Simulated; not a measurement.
# BHO (singlet): correlated methods under varied settings at distance B1–O2 = 0.970 Å

What do other methods and options give for BHO (singlet) at this geometry, and how long do they take?

The runs use an electronic-structure code, Gaussian basis; the settings change from run to run.

22 further runs of the same task are left out: 8 for a known fault of the program, 8 that didn't finish, 6 set aside as unsound or not needed.

**1. The system**

The geometry derives from a PBE0/def2-TZVP stationary point (not a proven minimum). One bond is set to the value named and the two fragments are kept rigid.

3 atoms, charge 0, spin multiplicity 1.

Atoms are counted from 1 here; the program's logs count them from 0.

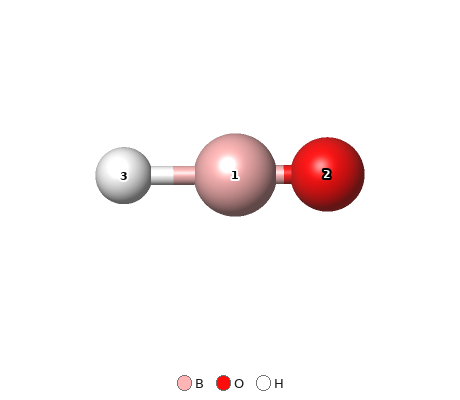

The structure; boron pink, oxygen red, hydrogen white; atoms are numbered from 1 in the order of the file.

Coordinates:

```xyz
3
BHO
B     0.0000    0.0000   -0.0676
O     0.0000    0.0000   -1.0376
H     0.0000    0.0000    1.1051
```

**2. NEVPT2(4,2)/STO-3G**

File in.yaml:

```yaml
crystal:
  periodic: [false, false, false]
  atoms:
    - {symbol: B, position_ang: [0.000000, 0.000000, -0.067569]}
    - {symbol: O, position_ang: [0.000000, 0.000000, -1.037569]}
    - {symbol: H, position_ang: [0.000000, 0.000000, 1.105138]}
basis:
  gaussian: {orbitals: STO-3G}
correlation: {method: sc_nevpt2, electrons: outside_noble_gas, active_space: {window: {electrons: 4, orbitals: 2}}}
```

Launch:

```sh
$ dft run in.yaml --threads 1 --pin off --events-out ev --progress --plain --max-ram 2393MiB
```

What it wrote:

```text
Functional definition: HF
  name "HF"
  cite "Fock, Z. Phys. 61, 126 (1930) doi:10.1007/BF01340294"
  parent pbe
  exchange = exact_x
  correlation = 0
150 factors; integrals over basis functions are off by at most 4.9e-5 eV
mean field evaluation 1: about -2682.7241 eV, gradient 2.6e1 eV
mean field evaluation 2: about -2682.7325 eV, gradient 2.6e1 eV
mean field evaluation 4: about -2684.9276 eV, gradient 1.6e0 eV
mean field evaluation 8: about -2684.9392 eV, gradient 5.8e-7 eV
mean field -2684.93922688 eV, -98.6696966707 hartree, gradient 7.7e-7 eV, S^2 0.000000; 0 other end points of the search recorded, 0 dependent functions left out
reference -2684.93922688 eV, -98.6696966707 hartree; 7, 7 occupied and 4, 4 virtual orbitals, 150 factors
state -2684.93922688 eV, -98.6696966707 hartree
state -2684.93922688 eV, -98.6696966707 hartree; corrected -2686.99711815 eV, -98.7453227799 hartree
WARN: 2 active orbitals are nearly empty or full. The corrections depend on them more than the energy does, and are more stable in an active space without them
Total energy: -2686.99711815 eV, -98.7453227799 hartree
```

Run time: 0.12 s. Hardware: 1 thread of Intel Xeon Platinum 8375C at 2.90GHz, shared host.

From the report: 1 determinant; active occupations 2.00, 2.00. The report marks this result as in doubt.

**3. CCSD on UHF/STO-3G**

in.yaml: that of step 2 with these lines changed.

```diff
@@ -8,2 +8,3 @@
   gaussian: {orbitals: STO-3G}
-correlation: {method: sc_nevpt2, electrons: outside_noble_gas, active_space: {window: {electrons: 4, orbitals: 2}}}
+magnetization: {spin_polarized: true, initial_magnetization: 0}
+correlation: {method: ccsd, electrons: outside_noble_gas}
```

Same command.

What it wrote, cut to the lines that bear on the results:

```text
Functional definition: HF
  name "HF"
  cite "Fock, Z. Phys. 61, 126 (1930) doi:10.1007/BF01340294"
  parent pbe
[...]
150 factors; integrals over basis functions are off by at most 4.9e-5 eV
[...]
mean field -2684.93922688 eV, -98.6696966707 hartree, gradient 2.7e-6 eV, S^2 0.000000; 0 other end points of the search recorded, 0 dependent functions left out
2 core orbitals not correlated: weight in the atoms' cores, before any rotation towards them, 1.000 or more for the frozen orbitals, at most 0.000 for the correlated occupied ones
reference -2684.93922688 eV, -98.6696966707 hartree; 5, 5 occupied and 4, 4 virtual orbitals, 150 factors
second order -2.36541126 eV of doubles, -0.00000000 eV of singles
cycle   1  -2.56265328 eV  change   -2.0e-1 eV  update   5.6e-2
[...]
cycle   8  -2.73114505 eV  change   -2.8e-6 eV  update   4.0e-6
Total energy: -2687.67037193 eV, -98.7700644000 hartree
```

Run time: 0.27 s. Hardware: 1 thread of Intel Xeon Platinum 8375C at 2.90GHz, shared host.

From the report: ⟨S²⟩ of the determinant 0.000 (pure singlet: 0.00); correlation -2.7311 eV; T1 0.012; largest double amplitude 0.09.

**4. NEVPT2(2,4)/6-31G**

File in.yaml:

```yaml
crystal:
  periodic: [false, false, false]
  atoms:
    - {symbol: B, position_ang: [0.000000, 0.000000, -0.067569]}
    - {symbol: O, position_ang: [0.000000, 0.000000, -1.037569]}
    - {symbol: H, position_ang: [0.000000, 0.000000, 1.105138]}
basis:
  gaussian: {orbitals: 6-31G}
correlation: {method: sc_nevpt2, electrons: valence, active_space: {window: {electrons: 2, orbitals: 4}}}
scf: {lower_state_search: full}
output: {forces: true}
```

The command is unchanged.

What it wrote, cut to the lines that bear on the results:

```text
Functional definition: HF
  name "HF"
  cite "Fock, Z. Phys. 61, 126 (1930) doi:10.1007/BF01340294"
  parent pbe
[...]
233 factors; integrals over basis functions are off by at most 1.9e-4 eV
[...]
a density is far from that of the atoms, so the factors are made again for it
254 factors; integrals over basis functions are off by at most 4.0e-5 eV
[...]
mean field -2720.07766195 eV, -99.9610103417 hartree, gradient 2.4e-6 eV, S^2 0.000000; 1 other end points of the search recorded, 0 dependent functions left out
reference -2720.07766195 eV, -99.9610103417 hartree; 7, 7 occupied and 13, 13 virtual orbitals, 254 factors
state -2720.63250723 eV, -99.9814005298 hartree
state -2720.63250723 eV, -99.9814005298 hartree; corrected -2724.70749024 eV, -100.1311533934 hartree
[...]
Total energy: -2724.70749024 eV, -100.1311533934 hartree
Atom 0 at     0.000000     0.000000    -0.067569 Å, force    -0.000000    -0.000000    51.252911 eV/Å
Atom 1 at     0.000000     0.000000    -1.037569 Å, force     0.000000     0.000000   -50.773328 eV/Å
Atom 2 at     0.000000     0.000000     1.105138 Å, force     0.000000     0.000000    -0.479583 eV/Å
Dipole moment:     0.000000    -0.000000     0.371909 e Å
```

It took 0.72 s on 1 thread of Intel Xeon Platinum 8375C at 2.90GHz, shared host.

From the report: 10 determinants; active occupations 1.97, 0.02, 0.00, 0.00.

**5. BCCD(T)/6-31G**

File in.yaml:

```yaml
crystal:
  periodic: [false, false, false]
  atoms:
    - {symbol: B, position_ang: [0.000000, 0.000000, -0.067569]}
    - {symbol: O, position_ang: [0.000000, 0.000000, -1.037569]}
    - {symbol: H, position_ang: [0.000000, 0.000000, 1.105138]}
basis:
  gaussian: {orbitals: 6-31G, fitting: {mean_field: def2-universal-jkfit}}
magnetization: {spin_polarized: true, initial_magnetization: 0}
hamiltonian: {xc: {name: PBE0}, pseudopotentials: {relativity: scalar}}
correlation: {method: bccd_t, electrons: valence}
```

Same command.

What it wrote, cut to the lines that bear on the results:

```text
Functional definition: PBE0
  name "PBE0"
  cite "Adamo & Barone, J. Chem. Phys. 110, 6158 (1999) doi:10.1063/1.478522"
  cite "Perdew, Burke & Ernzerhof, Phys. Rev. Lett. 77, 3865 (1996) doi:10.1103/PhysRevLett.77.3865"
  parent pbe
[...]
170 factors; integrals over basis functions are off by at most 2.6e-2 eV
[...]
mean field -2733.09383579 eV, -100.4393459078 hartree, gradient 4.7e-7 eV, S^2 0.000000; 0 other end points of the search recorded, 0 dependent functions left out
2 core orbitals not correlated: weight in the atoms' cores, before any rotation towards them, 1.000 or more for the frozen orbitals, at most 0.000 for the correlated occupied ones
reference -2721.45814097 eV, -100.0117420099 hartree; 5, 5 occupied and 13, 13 virtual orbitals, 170 factors
second order -4.64862476 eV of doubles, -0.10610333 eV of singles
cycle   1  -4.55036750 eV  change    2.0e-1 eV  update   7.0e-2
[...]
cycle   8  -4.76534464 eV  change    1.0e-6 eV  update   7.6e-6
perturbative correction -0.11748384 eV, -0.0043174515 hartree
Total energy: -2726.34096944 eV, -100.1911826467 hartree
Relativity: scalar
```

Wall time 0.9 s (1 thread of Intel Xeon Platinum 8375C at 2.90GHz, shared host).

From the report: ⟨S²⟩ of the determinant 0.000 (pure singlet: 0.00); correlation -4.8828 eV; largest double amplitude 0.05.

**6. CCSD(T)/STO-3G**

File in.yaml:

```yaml
crystal:
  periodic: [false, false, false]
  atoms:
    - {symbol: B, position_ang: [0.000000, 0.000000, -0.067569]}
    - {symbol: O, position_ang: [0.000000, 0.000000, -1.037569]}
    - {symbol: H, position_ang: [0.000000, 0.000000, 1.105138]}
basis:
  gaussian: {orbitals: STO-3G}
magnetization: {spin_polarized: true, initial_magnetization: 0}
hamiltonian: {xc: {name: PBE}}
correlation: {method: ccsd_t, electrons: all}
scf: {omitted_lower_state_checks: [cluster_reference]}
output: {forces: true}
```

Same command.

What it wrote, cut to the lines that bear on the results:

```text
Functional definition: PBE
  name "PBE"
  cite "Perdew, Burke & Ernzerhof, Phys. Rev. Lett. 77, 3865 (1996) doi:10.1103/PhysRevLett.77.3865"
  parent pbe
[...]
150 factors; integrals over basis functions are off by at most 4.9e-5 eV
[...]
mean field -2694.93226189 eV, -99.0369339338 hartree, gradient 8.9e-6 eV, S^2 0.000000; 0 other end points of the search recorded, 0 dependent functions left out
reference -2684.83617190 eV, -98.6659094700 hartree; 7, 7 occupied and 4, 4 virtual orbitals, 150 factors
second order -2.47651425 eV of doubles, -0.11430764 eV of singles
cycle   1  -2.66384570 eV  change   -8.8e-2 eV  update   6.0e-2
[...]
cycle   8  -2.83106892 eV  change   -1.8e-6 eV  update   4.0e-6
perturbative correction -0.07933557 eV, -0.0029155283 hartree
[...]
Total energy: -2687.74657639 eV, -98.7728648621 hartree
Atom 0 at     0.000000     0.000000    -0.067569 Å, force    -0.000000     0.000000    56.036658 eV/Å
Atom 1 at     0.000000     0.000000    -1.037569 Å, force    -0.000000    -0.000000   -55.452591 eV/Å
Atom 2 at     0.000000     0.000000     1.105138 Å, force    -0.000000     0.000000    -0.584067 eV/Å
Dipole moment:     0.000000    -0.000000     0.193110 e Å
Checks for a lower state left out: cluster_reference
```

Run time: 0.69 s. Hardware: 1 thread of Intel Xeon Platinum 8375C at 2.90GHz, shared host.

From the report: ⟨S²⟩ of the determinant 0.000 (pure singlet: 0.00); correlation -2.9104 eV; T1 0.005; largest double amplitude 0.09. The orbitals are Kohn-Sham ones, so correlation energy and T1 don't compare with those on Hartree-Fock orbitals.

**7. MP2 on RHF/def2-SVP**

File in.yaml:

```yaml
crystal:
  periodic: [false, false, false]
  atoms:
    - {symbol: B, position_ang: [0.000000, 0.000000, -0.067569]}
    - {symbol: O, position_ang: [0.000000, 0.000000, -1.037569]}
    - {symbol: H, position_ang: [0.000000, 0.000000, 1.105138]}
basis:
  gaussian: {orbitals: def2-SVP}
magnetization: {spin_polarized: false}
correlation: {method: mp2, electrons: outside_noble_gas}
scf: {lower_state_search: off}
```

Launched as before.

What it wrote, cut to the lines that bear on the results:

```text
Functional definition: HF
  name "HF"
  cite "Fock, Z. Phys. 61, 126 (1930) doi:10.1007/BF01340294"
  parent pbe
[...]
323 factors; integrals over basis functions are off by at most 1.3e-3 eV
[...]
mean field -2719.60741092 eV, -99.9437289351 hartree, gradient 1.4e-6 eV, S^2 0.000000; 0 other end points of the search recorded, 0 dependent functions left out
2 core orbitals not correlated: weight in the atoms' cores, before any rotation towards them, 1.000 or more for the frozen orbitals, at most 0.000 for the correlated occupied ones
reference -2719.60741092 eV, -99.9437289351 hartree; 5, 5 occupied and 26, 26 virtual orbitals, 323 factors
second order -6.62730140 eV of doubles, -0.00000000 eV of singles
Total energy: -2726.23471232 eV, -100.1872777694 hartree
Checks for a lower state left out: stability, starts, cluster_reference, orbital_swaps, neighbouring_geometries, increment
```

Wall time 0.15 s (1 thread of Intel Xeon Platinum 8375C at 2.90GHz, shared host).

**8. MP2 on UHF/6-31++G****

in.yaml: that of step 7 with these lines changed.

```diff
@@ -7,5 +7,5 @@
 basis:
-  gaussian: {orbitals: def2-SVP}
-magnetization: {spin_polarized: false}
+  gaussian: {orbitals: "6-31++G**"}
+magnetization: {spin_polarized: true, initial_magnetization: 0}
+hamiltonian: {pseudopotentials: {relativity: scalar}}
 correlation: {method: mp2, electrons: outside_noble_gas}
-scf: {lower_state_search: off}
```

Launched as before.

What it wrote:

```text
Functional definition: HF
  name "HF"
  cite "Fock, Z. Phys. 61, 126 (1930) doi:10.1007/BF01340294"
  parent pbe
  exchange = exact_x
  correlation = 0
385 factors; integrals over basis functions are off by at most 1.4e-3 eV
mean field evaluation 1: about -2719.4624 eV, gradient 3.2e1 eV
mean field evaluation 2: about -2719.4738 eV, gradient 3.2e1 eV
mean field evaluation 4: about -2723.2918 eV, gradient 1.5e0 eV
mean field evaluation 8: about -2723.3114 eV, gradient 4.0e-4 eV
mean field -2723.31143042 eV, -100.0798491413 hartree, gradient 2.1e-6 eV, S^2 0.000000; 0 other end points of the search recorded, 0 dependent functions left out
2 core orbitals not correlated: weight in the atoms' cores, before any rotation towards them, 1.000 or more for the frozen orbitals, at most 0.000 for the correlated occupied ones
reference -2723.31143042 eV, -100.0798491413 hartree; 5, 5 occupied and 37, 37 virtual orbitals, 385 factors
second order -6.52030247 eV of doubles, -0.00000000 eV of singles
Total energy: -2729.83173290 eV, -100.3194658376 hartree
Relativity: scalar
```

It took 0.24 s on 1 thread of Intel Xeon Platinum 8375C at 2.90GHz, shared host.

From the report: ⟨S²⟩ of the determinant 0.000 (pure singlet: 0.00).

**9. CCSDT on RHF/cc-pVDZ**

File in.yaml:

```yaml
crystal:
  periodic: [false, false, false]
  atoms:
    - {symbol: B, position_ang: [0.000000, 0.000000, -0.067569]}
    - {symbol: O, position_ang: [0.000000, 0.000000, -1.037569]}
    - {symbol: H, position_ang: [0.000000, 0.000000, 1.105138]}
basis:
  gaussian: {orbitals: cc-pVDZ, point_charges: [{charge: 1.00, position_ang: [3.100, 0.746, 0.117]}]}
magnetization: {spin_polarized: false}
hamiltonian: {pseudopotentials: {relativity: scalar}}
correlation: {method: ccsdt, electrons: outside_noble_gas}
```

Launched as before.

What it wrote, cut to the lines that bear on the results:

```text
Functional definition: HF
  name "HF"
  cite "Fock, Z. Phys. 61, 126 (1930) doi:10.1007/BF01340294"
  parent pbe
[...]
541 factors; integrals over basis functions are off by at most 1.8e-7 eV
[...]
a density is far from that of the atoms, so the factors are made again for it
571 factors; integrals over basis functions are off by at most 1.6e-7 eV
[...]
mean field -2723.47791717 eV, -100.0859674163 hartree, gradient 2.5e-6 eV, S^2 0.000000; 1 other end points of the search recorded, 0 dependent functions left out
2 core orbitals not correlated: weight in the atoms' cores, before any rotation towards them, 1.000 or more for the frozen orbitals, at most 0.000 for the correlated occupied ones
reference -2723.47791717 eV, -100.0859674163 hartree; 5, 5 occupied and 26, 26 virtual orbitals, 571 factors
second order -6.61263195 eV of doubles, -0.00000000 eV of singles
cycle   1  -6.74008599 eV  change   -1.3e-1 eV  update   7.0e-2
[...]
cycle  12  -7.12176258 eV  change   -5.7e-7 eV  update   4.9e-7
Total energy: -2730.59967974 eV, -100.3476873637 hartree
Relativity: scalar
```

Run time: 2.2 s. Hardware: 1 thread of Intel Xeon Platinum 8375C at 2.90GHz, shared host.

From the report: correlation -7.1218 eV; T1 0.012; largest double amplitude 0.04.

**10. NEVPT2(2,7)/6-31G**

File in.yaml:

```yaml
crystal:
  periodic: [false, false, false]
  atoms:
    - {symbol: B, position_ang: [0.000000, 0.000000, -0.067569]}
    - {symbol: O, position_ang: [0.000000, 0.000000, -1.037569]}
    - {symbol: H, position_ang: [0.000000, 0.000000, 1.105138]}
basis:
  gaussian: {orbitals: 6-31G, point_charges: [{charge: -0.50, position_ang: [4.623, -0.570, 0.001]}]}
hamiltonian: {pseudopotentials: {relativity: none}}
correlation: {method: sc_nevpt2, electrons: valence, active_space: {window: {electrons: 2, orbitals: 7}}}
```

Same command.

What it wrote, cut to the lines that bear on the results:

```text
Functional definition: HF
  name "HF"
  cite "Fock, Z. Phys. 61, 126 (1930) doi:10.1007/BF01340294"
  parent pbe
[...]
233 factors; integrals over basis functions are off by at most 1.9e-4 eV
[...]
a density is far from that of the atoms, so the factors are made again for it
254 factors; integrals over basis functions are off by at most 4.0e-5 eV
[...]
mean field -2720.10743719 eV, -99.9621045618 hartree, gradient 2.4e-6 eV, S^2 0.000000; 1 other end points of the search recorded, 0 dependent functions left out
reference -2720.10743719 eV, -99.9621045618 hartree; 7, 7 occupied and 13, 13 virtual orbitals, 254 factors
state -2720.67028779 eV, -99.9827889396 hartree
state -2720.67028779 eV, -99.9827889396 hartree; corrected -2724.63934928 eV, -100.1286492591 hartree
WARN: 2 active orbitals are nearly empty or full. The corrections depend on them more than the energy does, and are more stable in an active space without them
Total energy: -2724.63934928 eV, -100.1286492591 hartree
```

Run time: 3.4 s. Hardware: 1 thread of Intel Xeon Platinum 8375C at 2.90GHz, shared host.

From the report: 49 determinants; active occupations 1.97, 0.02, 0.00, 0.00, 0.00, 0.00, 0.00. The report marks this result as in doubt.

**11. All runs side by side**

 † marks a result that the program doubts.

```csv
level,correlated,functions,energy (eV),time
"NEVPT2(4,2)/STO-3G †",outside noble gas,11,-2686.9971,0.12 s
CCSD on UHF/STO-3G,outside noble gas,11,-2687.6704,0.27 s
"NEVPT2(2,4)/6-31G",valence,20,-2724.7075,0.72 s
"BCCD(T)/6-31G (on PBE0 orbitals, relativity set)",valence,20,-2726.3410,0.9 s
CCSD(T)/STO-3G (on PBE orbitals),all,11,-2687.7466,0.69 s
MP2 on RHF/def2-SVP,outside noble gas,33,-2726.2347,0.15 s
MP2 on UHF/6-31++G** (relativity set),outside noble gas,44,-2729.8317,0.24 s
"CCSDT on RHF/cc-pVDZ (beside a point charge, relativity set)",outside noble gas,33,-2730.5997,2.2 s
"NEVPT2(2,7)/6-31G (beside a point charge) †",valence,20,-2724.6393,3.4 s
```

**12. Summary of results**

| quantity | value |
| --- | --- |
| runs | 9 |
| quickest | NEVPT2(4,2)/STO-3G †, 0.12 s |
| slowest | NEVPT2(2,7)/6-31G (beside a point charge) †, 3.4 s |

What this shows: Total energies in different bases, with other cores or another treatment of relativity can't be set against each other. NEVPT2(2,7)/6-31G (beside a point charge) † took 29 times as long as NEVPT2(4,2)/STO-3G †; the jobs differ in more than the method.
